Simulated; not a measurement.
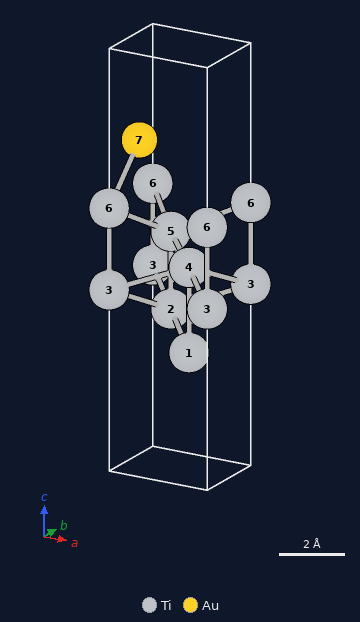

Fig. 1: The input geometry (ball-and-stick view of the cell of the calculation, with the vacuum cut short, seen slightly off an axis; atoms are numbered from 1 in the order of the input). An atom can appear more than once, as a periodic image.

## Geometry relaxation of Ti$_{6}$Au (part 1 of 2)

- system: Ti$_{6}$Au (slab, 7 atoms in the cell)
- method: DFT LDA, scalar-relativistic, plane waves, PAW, no spin polarisation

The structure derives from an entry of the Crystallography Open Database. The input holds or restrains some coordinates. Forces given for the steps count only the free coordinates. Figures and captions count atoms from 1; the log counts them from 0 in places.

## Log
```
Engine: dft, x86_64-unknown-linux-gnu
Pseudopotentials: kind: paw
Pseudopotential: Ti, paw, valence charge 12, recommended cutoff 420 eV (normal), Ti.paw
Pseudopotential: Au, paw, valence charge 19, recommended cutoff 420 eV (normal), Au.paw
Functional definition: SPW92
  exchange = slater_x
  correlation = pw_c
Crystal: 7 atoms, lattice volume = 345.118 Å³
Basis set: ecut = 420 eV, 6769 PW (Γ)
Bands: 55, of which v1, the nominal top of the filled ones, is band 46 counted from 1 (45 counted from 0)
Symmetry: 1 space group operations
Space group: P1 (ITA 1), of the structure as read, at distance tolerance 7.0e-5 Å
k-points: 20 of 36 (time reversal used)
Non-local potential: Ti, projectors of the file, l = 0: 3, l = 1: 2, l = 2: 3, l = 3: 1
Non-local potential: Au, projectors of the file, l = 0: 3, l = 1: 2, l = 2: 2, l = 3: 1
PAW form: soft (Blöchl's): semilocal exchange-correlation on the pseudo side does not see the compensation charge
PAW frozen core: Ti, regenerated for the run's functional, and the local potential with it (the file was generated under x = pbe(κ = 0.804, μ = 0.2195149727645171), c = pbe(β = 0.06672455060314922))
PAW frozen core: Au, regenerated for the run's functional, and the local potential with it (the file was generated under x = pbe(κ = 0.804, μ = 0.2195149727645171), c = pbe(β = 0.06672455060314922))
PAW one-centre angular grid: Ti, 590 points (default); XC on 64 Gauss nodes
PAW one-centre angular grid: Au, 590 points (default); XC on 64 Gauss nodes
Initial density: superposition of atomic densities (neutral atoms: chi_scale 0, normalization atom), corrected by the library's trained network
Initial wavefunctions: pseudopotential atomic-orbital guess
Functional: x = slater, c = lda
SCF iter   1: F=—  HF=-27560.936993 eV  |F-HF|=—  |Δ(HF+E_count)|=         —  Δρ=1.18e-2  dr2=1.79e0  ethr=1.77e-3  p=-0.115 e·Å  D=-6.03e-2 V/Å  ΔV_dip=1.20 eV  dr2_dipole=4.56e-1  V_vac-E_F(+/−)=4.82/3.62 eV  ⟨swp⟩=10.4  Hψ=5173  notcnv=0
efield: sawtooth ramp at fractional position 0.8382 (placed from the atoms, in the widest stretch of the axis that holds none; the zero of the levels goes with the place), width 0.0400; the density the first Hamiltonian is built on has a dipole p = -0.115 e·Å; the dipole correction subtracts the counter field D = -6.03e-2 V/Å, which shifts the + side's vacuum level by +1.20 eV against the − side's; the planar-averaged density in the ramp window peaks in size at 5.9e-5 e/Å³
preconditioner: auto → LDOS  [metal: Δε(μ)=0.013 eV  Ē_g=2.800 eV  σ=0.100 eV  W_gap=0.07  n_scr=66 (ndim 8)  ℏωp=11.8 eV  f_vac=0.541  D(μ)=16.37/eV (n_scr^D=138)  β→1.0]
SCF iter   2: F=—  HF=-27560.880537 eV  |F-HF|=—  |Δ(HF+E_count)|=   5.65e-2  Δρ=4.01e-3  dr2=1.07e-1  ethr=1.77e-3  p=-0.109 e·Å  D=-5.70e-2 V/Å  ΔV_dip=1.13 eV  dr2_dipole=6.58e-3  V_vac-E_F(+/−)=4.83/3.70 eV  ⟨swp⟩=2.0  Hψ=1407  notcnv=0  defer=31
SCF iter   3: F=—  HF=-27560.878167 eV  |F-HF|=—  |Δ(HF+E_count)|=   2.37e-3  Δρ=2.55e-3  dr2=2.69e-2  ethr=1.18e-4  p=-0.111 e·Å  D=-5.83e-2 V/Å  ΔV_dip=1.16 eV  dr2_dipole=4.50e-3  V_vac-E_F(+/−)=4.82/3.66 eV  ⟨swp⟩=2.0  Hψ=1880  notcnv=0  defer=31
SCF iter   4: F=—  HF=-27560.873424 eV  |F-HF|=—  |Δ(HF+E_count)|=   4.74e-3  Δρ=6.78e-4  dr2=3.83e-3  ethr=2.95e-5  p=-0.109 e·Å  D=-5.69e-2 V/Å  ΔV_dip=1.13 eV  dr2_dipole=1.39e-4  V_vac-E_F(+/−)=4.81/3.68 eV  ⟨swp⟩=2.0  Hψ=1711  notcnv=0  defer=31
SCF iter   5: F=—  HF=-27560.873594 eV  |F-HF|=—  |Δ(HF+E_count)|=   1.70e-4  Δρ=2.75e-4  dr2=5.34e-4  ethr=4.21e-6  p=-0.108 e·Å  D=-5.68e-2 V/Å  ΔV_dip=1.13 eV  dr2_dipole=3.01e-7  V_vac-E_F(+/−)=4.81/3.68 eV  ⟨swp⟩=2.3  Hψ=1358  notcnv=0  defer=31
SCF iter   6: F=—  HF=-27560.873587 eV  |F-HF|=—  |Δ(HF+E_count)|=   6.80e-6  Δρ=1.35e-4  dr2=1.23e-4  ethr=5.87e-7  p=-0.108 e·Å  D=-5.66e-2 V/Å  ΔV_dip=1.13 eV  dr2_dipole=4.33e-6  V_vac-E_F(+/−)=4.81/3.68 eV  ⟨swp⟩=2.0  Hψ=1432  notcnv=0  defer=31
SCF iter   7: F=—  HF=-27560.873592 eV  |F-HF|=—  |Δ(HF+E_count)|=   4.98e-6  Δρ=5.53e-5  dr2=2.11e-5  ethr=1.35e-7  p=-0.108 e·Å  D=-5.66e-2 V/Å  ΔV_dip=1.13 eV  dr2_dipole=3.87e-7  V_vac-E_F(+/−)=4.80/3.68 eV  ⟨swp⟩=2.1  Hψ=1234  notcnv=0  defer=31
SCF iter   8: F=-27560.873593 eV  HF=-27560.873594 eV  |F-HF|=9.90e-7  |Δ(HF+E_count)|=   1.26e-6  Δρ=1.92e-5  dr2=2.00e-6  ethr=1.72e-8  p=-0.108 e·Å  D=-5.66e-2 V/Å  ΔV_dip=1.13 eV  dr2_dipole=2.80e-8  V_vac-E_F(+/−)=4.80/3.68 eV  ⟨swp⟩=16.9  Hψ=4595  notcnv=0
SCF 1 converged in 8 iterations: F = -27560.873593 eV  dr2 = 2.00e-6
  greatest PAW one-centre occupation: 1.002 electrons in one spin orbital (limit 2), on the Au atom at site 6 (counted from 0), in its partial waves of l = 0
relax step   1: F+E_penalty+E_count = -27560.87359258 eV  Δ(F+E_penalty+E_count) = +0.000e0 eV  max|allowed force component| = 1.544e0 eV/Å  Δτ_max = 0.0000 Å  (8 SCF iters, dr2 threshold 1.56e-5 eV, accepted)
Initial density: handed on by an earlier stage of this run
Initial wavefunctions: those handed on with the density
iter 1 solved again at ethr=6.20e-4 eV; its pass at ethr=3.10e-3 eV (dr2=5.64e-1 eV) is discarded
SCF iter   1: F=—  HF=-27561.182902 eV  |F-HF|=—  |Δ(HF+E_count)|=         —  Δρ=8.02e-3  dr2=4.59e-1  ethr=6.20e-4  p=-0.108 e·Å  D=-5.66e-2 V/Å  ΔV_dip=1.13 eV  dr2_dipole=7.80e-2  V_vac-E_F(+/−)=4.79/3.67 eV  ⟨swp⟩=1.1  Hψ=3528  notcnv=0  defer=27
efield: sawtooth ramp at fractional position 0.8382 (handed on by an earlier solve), width 0.0400; the density the first Hamiltonian is built on has a dipole p = -0.108 e·Å; the dipole correction subtracts the counter field D = -5.66e-2 V/Å, which shifts the + side's vacuum level by +1.13 eV against the − side's; the planar-averaged density in the ramp window peaks in size at 8.0e-6 e/Å³
preconditioner: auto → LDOS  [metal: Δε(μ)=0.018 eV  Ē_g=2.861 eV  σ=0.100 eV  W_gap=0.10  n_scr=66 (ndim 8)  ℏωp=11.8 eV  f_vac=0.548  D(μ)=16.23/eV (n_scr^D=138)  β→1.0]
SCF iter   2: F=—  HF=-27561.134005 eV  |F-HF|=—  |Δ(HF+E_count)|=   4.89e-2  Δρ=3.79e-3  dr2=8.62e-2  ethr=5.04e-4  p=-0.107 e·Å  D=-5.59e-2 V/Å  ΔV_dip=1.11 eV  dr2_dipole=1.56e-2  V_vac-E_F(+/−)=4.78/3.66 eV  ⟨swp⟩=2.2  Hψ=1482  notcnv=0  defer=27
SCF iter   3: F=—  HF=-27561.127257 eV  |F-HF|=—  |Δ(HF+E_count)|=   6.75e-3  Δρ=3.04e-3  dr2=5.19e-2  ethr=9.48e-5  p=-0.097 e·Å  D=-5.07e-2 V/Å  ΔV_dip=1.01 eV  dr2_dipole=3.87e-3  V_vac-E_F(+/−)=4.67/3.66 eV  ⟨swp⟩=3.0  Hψ=2380  notcnv=0  defer=28
SCF iter   4: F=—  HF=-27561.116791 eV  |F-HF|=—  |Δ(HF+E_count)|=   1.05e-2  Δρ=7.07e-4  dr2=3.73e-3  ethr=5.71e-5  p=-0.097 e·Å  D=-5.07e-2 V/Å  ΔV_dip=1.01 eV  dr2_dipole=3.57e-4  V_vac-E_F(+/−)=4.67/3.67 eV  ⟨swp⟩=2.0  Hψ=1849  notcnv=0  defer=28
SCF iter   5: F=—  HF=-27561.116512 eV  |F-HF|=—  |Δ(HF+E_count)|=   2.79e-4  Δρ=3.20e-4  dr2=6.22e-4  ethr=4.10e-6  p=-0.094 e·Å  D=-4.94e-2 V/Å  ΔV_dip=0.98 eV  dr2_dipole=1.88e-6  V_vac-E_F(+/−)=4.65/3.67 eV  ⟨swp⟩=2.0  Hψ=1431  notcnv=0  defer=28
SCF iter   6: F=—  HF=-27561.116480 eV  |F-HF|=—  |Δ(HF+E_count)|=   3.18e-5  Δρ=1.48e-4  dr2=2.12e-4  ethr=6.84e-7  p=-0.093 e·Å  D=-4.90e-2 V/Å  ΔV_dip=0.97 eV  dr2_dipole=3.72e-6  V_vac-E_F(+/−)=4.64/3.67 eV  ⟨swp⟩=2.0  Hψ=1466  notcnv=0  defer=28
SCF iter   7: F=-27561.116459 eV  HF=-27561.116475 eV  |F-HF|=1.56e-5  |Δ(HF+E_count)|=   5.12e-6  Δρ=5.24e-5  dr2=2.00e-5  ethr=1.10e-7  p=-0.093 e·Å  D=-4.87e-2 V/Å  ΔV_dip=0.97 eV  dr2_dipole=3.94e-7  V_vac-E_F(+/−)=4.64/3.67 eV  ⟨swp⟩=15.8  Hψ=5210  notcnv=0
SCF 2 converged in 7 iterations: F = -27561.116459 eV  dr2 = 2.00e-5
relax step   2: F+E_penalty+E_count = -27561.11645923 eV  Δ(F+E_penalty+E_count) = -2.429e-1 eV  max|allowed force component| = 8.887e-1 eV/Å  Δτ_max = 0.1950 Å  (7 SCF iters, dr2 threshold 1.00e-4 eV, accepted)
iter 1 solved again at ethr=6.59e-4 eV; its pass at ethr=3.10e-3 eV (dr2=5.99e-1 eV) is discarded
SCF iter   1: F=—  HF=-27561.263846 eV  |F-HF|=—  |Δ(HF+E_count)|=         —  Δρ=8.84e-3  dr2=4.59e-1  ethr=6.59e-4  p=-0.093 e·Å  D=-4.87e-2 V/Å  ΔV_dip=0.97 eV  dr2_dipole=5.35e-2  V_vac-E_F(+/−)=4.63/3.66 eV  ⟨swp⟩=1.1  Hψ=3553  notcnv=0  defer=29
efield: sawtooth ramp at fractional position 0.8382 (handed on by an earlier solve), width 0.0400; the density the first Hamiltonian is built on has a dipole p = -0.093 e·Å; the dipole correction subtracts the counter field D = -4.87e-2 V/Å, which shifts the + side's vacuum level by +0.97 eV against the − side's; the planar-averaged density in the ramp window peaks in size at 9.8e-6 e/Å³
preconditioner: auto → LDOS  [metal: Δε(μ)=0.025 eV  Ē_g=3.037 eV  σ=0.100 eV  W_gap=0.14  n_scr=66 (ndim 8)  ℏωp=11.8 eV  f_vac=0.556  D(μ)=15.02/eV (n_scr^D=106)  β→1.0]
SCF iter   2: F=—  HF=-27561.212671 eV  |F-HF|=—  |Δ(HF+E_count)|=   5.12e-2  Δρ=4.30e-3  dr2=9.88e-2  ethr=5.05e-4  p=-0.095 e·Å  D=-4.98e-2 V/Å  ΔV_dip=0.99 eV  dr2_dipole=1.19e-2  V_vac-E_F(+/−)=4.65/3.66 eV  ⟨swp⟩=2.0  Hψ=1577  notcnv=0  defer=29
SCF iter   3: F=—  HF=-27561.198402 eV  |F-HF|=—  |Δ(HF+E_count)|=   1.43e-2  Δρ=2.63e-3  dr2=3.64e-2  ethr=1.09e-4  p=-0.085 e·Å  D=-4.47e-2 V/Å  ΔV_dip=0.89 eV  dr2_dipole=1.22e-3  V_vac-E_F(+/−)=4.54/3.66 eV  ⟨swp⟩=3.0  Hψ=2391  notcnv=0  defer=28
SCF iter   4: F=—  HF=-27561.192378 eV  |F-HF|=—  |Δ(HF+E_count)|=   6.02e-3  Δρ=1.10e-3  dr2=8.28e-3  ethr=4.01e-5  p=-0.085 e·Å  D=-4.46e-2 V/Å  ΔV_dip=0.89 eV  dr2_dipole=1.55e-4  V_vac-E_F(+/−)=4.54/3.66 eV  ⟨swp⟩=2.0  Hψ=1244  notcnv=0  defer=28
SCF iter   5: F=—  HF=-27561.191254 eV  |F-HF|=—  |Δ(HF+E_count)|=   1.12e-3  Δρ=3.99e-4  dr2=1.14e-3  ethr=9.10e-6  p=-0.084 e·Å  D=-4.40e-2 V/Å  ΔV_dip=0.88 eV  dr2_dipole=5.45e-6  V_vac-E_F(+/−)=4.53/3.66 eV  ⟨swp⟩=2.0  Hψ=1401  notcnv=0  defer=28
SCF iter   6: F=—  HF=-27561.191129 eV  |F-HF|=—  |Δ(HF+E_count)|=   1.25e-4  Δρ=1.43e-4  dr2=1.76e-4  ethr=1.25e-6  p=-0.083 e·Å  D=-4.36e-2 V/Å  ΔV_dip=0.87 eV  dr2_dipole=2.13e-7  V_vac-E_F(+/−)=4.53/3.66 eV  ⟨swp⟩=2.1  Hψ=1445  notcnv=0  defer=28
SCF iter   7: F=-27561.191114 eV  HF=-27561.191118 eV  |F-HF|=4.59e-6  |Δ(HF+E_count)|=   1.11e-5  Δρ=3.70e-5  dr2=8.68e-6  ethr=5.42e-8  p=-0.083 e·Å  D=-4.34e-2 V/Å  ΔV_dip=0.86 eV  dr2_dipole=2.49e-7  V_vac-E_F(+/−)=4.52/3.66 eV  ⟨swp⟩=15.4  Hψ=5307  notcnv=0
SCF 3 converged in 7 iterations: F = -27561.191114 eV  dr2 = 8.68e-6
relax step   3: F+E_penalty+E_count = -27561.19111357 eV  Δ(F+E_penalty+E_count) = -7.465e-2 eV  max|allowed force component| = 2.130e-1 eV/Å  Δτ_max = 0.1950 Å  (7 SCF iters, dr2 threshold 4.94e-5 eV, accepted)
SCF iter   1: F=—  HF=-27561.196110 eV  |F-HF|=—  |Δ(HF+E_count)|=         —  Δρ=1.53e-3  dr2=9.97e-3  ethr=1.51e-4  p=-0.083 e·Å  D=-4.34e-2 V/Å  ΔV_dip=0.86 eV  dr2_dipole=2.88e-4  V_vac-E_F(+/−)=4.52/3.66 eV  ⟨swp⟩=2.0  Hψ=1951  notcnv=0  defer=28
efield: sawtooth ramp at fractional position 0.8382 (handed on by an earlier solve), width 0.0400; the density the first Hamiltonian is built on has a dipole p = -0.083 e·Å; the dipole correction subtracts the counter field D = -4.34e-2 V/Å, which shifts the + side's vacuum level by +0.86 eV against the − side's; the planar-averaged density in the ramp window peaks in size at 8.0e-6 e/Å³
preconditioner: auto → LDOS  [metal: Δε(μ)=0.024 eV  Ē_g=3.153 eV  σ=0.100 eV  W_gap=0.13  n_scr=66 (ndim 8)  ℏωp=11.8 eV  f_vac=0.554  D(μ)=15.72/eV (n_scr^D=126)  β→1.0]
SCF iter   2: F=—  HF=-27561.195062 eV  |F-HF|=—  |Δ(HF+E_count)|=   1.05e-3  Δρ=9.01e-4  dr2=4.24e-3  ethr=1.10e-5  p=-0.082 e·Å  D=-4.27e-2 V/Å  ΔV_dip=0.85 eV  dr2_dipole=2.08e-4  V_vac-E_F(+/−)=4.51/3.66 eV  ⟨swp⟩=2.0  Hψ=2168  notcnv=0  defer=28
SCF iter   3: F=—  HF=-27561.194283 eV  |F-HF|=—  |Δ(HF+E_count)|=   7.79e-4  Δρ=3.88e-4  dr2=1.02e-3  ethr=4.66e-6  p=-0.083 e·Å  D=-4.36e-2 V/Å  ΔV_dip=0.87 eV  dr2_dipole=1.03e-4  V_vac-E_F(+/−)=4.53/3.66 eV  ⟨swp⟩=2.5  Hψ=1981  notcnv=0  defer=28
SCF iter   4: F=—  HF=-27561.194390 eV  |F-HF|=—  |Δ(HF+E_count)|=   1.07e-4  Δρ=1.40e-4  dr2=1.85e-4  ethr=1.12e-6  p=-0.083 e·Å  D=-4.37e-2 V/Å  ΔV_dip=0.87 eV  dr2_dipole=1.24e-5  V_vac-E_F(+/−)=4.53/3.66 eV  ⟨swp⟩=2.0  Hψ=1412  notcnv=0  defer=28
SCF iter   5: F=—  HF=-27561.194375 eV  |F-HF|=—  |Δ(HF+E_count)|=   1.54e-5  Δρ=6.11e-5  dr2=2.40e-5  ethr=2.03e-7  p=-0.084 e·Å  D=-4.39e-2 V/Å  ΔV_dip=0.87 eV  dr2_dipole=1.85e-8  V_vac-E_F(+/−)=4.53/3.66 eV  ⟨swp⟩=2.0  Hψ=1332  notcnv=0  defer=28
SCF iter   6: F=—  HF=-27561.194373 eV  |F-HF|=—  |Δ(HF+E_count)|=   1.16e-6  Δρ=2.43e-5  dr2=5.20e-6  ethr=2.64e-8  p=-0.084 e·Å  D=-4.39e-2 V/Å  ΔV_dip=0.87 eV  dr2_dipole=9.45e-8  V_vac-E_F(+/−)=4.54/3.66 eV  ⟨swp⟩=2.3  Hψ=1445  notcnv=0  defer=28
SCF iter   7: F=-27561.194373 eV  HF=-27561.194374 eV  |F-HF|=3.81e-7  |Δ(HF+E_count)|=   2.93e-7  Δρ=8.96e-6  dr2=5.35e-7  ethr=3.12e-9  p=-0.084 e·Å  D=-4.40e-2 V/Å  ΔV_dip=0.87 eV  dr2_dipole=1.00e-8  V_vac-E_F(+/−)=4.54/3.66 eV  ⟨swp⟩=13.8  Hψ=4761  notcnv=0
SCF 4 converged in 7 iterations: F = -27561.194373 eV  dr2 = 5.35e-7
relax step   4: F+E_penalty+E_count = -27561.19437341 eV  Δ(F+E_penalty+E_count) = -3.260e-3 eV  max|allowed force component| = 1.768e-2 eV/Å  Δτ_max = 0.0337 Å  (7 SCF iters, dr2 threshold 2.84e-6 eV, accepted)
iter 1 solved again at ethr=5.89e-10 eV; its pass at ethr=3.10e-3 eV (dr2=5.36e-7 eV) is discarded
SCF iter   1: F=—  HF=-27561.194374 eV  |F-HF|=—  |Δ(HF+E_count)|=         —  Δρ=8.95e-6  dr2=5.35e-7  ethr=5.89e-10  p=-0.084 e·Å  D=-4.40e-2 V/Å  ΔV_dip=0.87 eV  dr2_dipole=1.02e-8  V_vac-E_F(+/−)=4.54/3.66 eV  ⟨swp⟩=1.1  Hψ=2721  notcnv=0
efield: sawtooth ramp at fractional position 0.8382 (handed on by an earlier solve), width 0.0400; the density the first Hamiltonian is built on has a dipole p = -0.084 e·Å; the dipole correction subtracts the counter field D = -4.40e-2 V/Å, which shifts the + side's vacuum level by +0.87 eV against the − side's; the planar-averaged density in the ramp window peaks in size at 8.1e-6 e/Å³
preconditioner: auto → LDOS  [metal: Δε(μ)=0.024 eV  Ē_g=3.131 eV  σ=0.100 eV  W_gap=0.14  n_scr=66 (ndim 8)  ℏωp=11.8 eV  f_vac=0.554  D(μ)=15.68/eV (n_scr^D=126)  β→1.0]
SCF iter   2: F=—  HF=-27561.194374 eV  |F-HF|=—  |Δ(HF+E_count)|=   8.04e-8  Δρ=7.20e-6  dr2=2.95e-7  ethr=5.88e-10  p=-0.084 e·Å  D=-4.40e-2 V/Å  ΔV_dip=0.88 eV  dr2_dipole=1.75e-9  V_vac-E_F(+/−)=4.54/3.66 eV  ⟨swp⟩=2.1  Hψ=1805  notcnv=0
SCF iter   3: F=-27561.194374 eV  HF=-27561.194374 eV  |F-HF|=3.29e-8  |Δ(HF+E_count)|=   4.78e-8  Δρ=2.73e-6  dr2=5.14e-8  ethr=1.10e-10  p=-0.084 e·Å  D=-4.40e-2 V/Å  ΔV_dip=0.88 eV  dr2_dipole=2.67e-11  V_vac-E_F(+/−)=4.54/3.66 eV  ⟨swp⟩=3.1  Hψ=4499  notcnv=0
SCF 5 converged in 3 iterations: F = -27561.194374 eV  dr2 = 5.14e-8
relax step   5: F+E_penalty+E_count = -27561.19437379 eV  Δ(F+E_penalty+E_count) = -3.815e-7 eV  max|allowed force component| = 1.759e-2 eV/Å  Δτ_max = 0.0000 Å  (3 SCF iters, accepted)
```

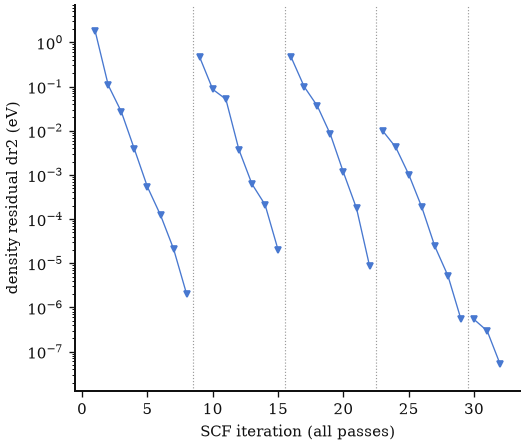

Fig. 2: Convergence of the self-consistent field: density residual dr2 against the SCF iteration. The dotted lines part the SCF passes of the relaxation: geometry steps, rejected trials and re-solves on a re-selected basis. The 5 passes take 3 to 8 iterations each, 32 in all.

Time and hardware: the LDA relaxation behind this (7 atoms in its input) needed 2.9 min (wall time) on one thread of Intel Xeon Platinum 8259CL (Skylake/Cascade Lake), with a peak memory of 0.64 GiB. Command: `dft run input.yaml --threads 1 --pin off --max-ram 3072MiB --backend cpu --events-out ev --progress --plain --runs-dir out`. The host was shared, so the time is rough. The program was a development build.
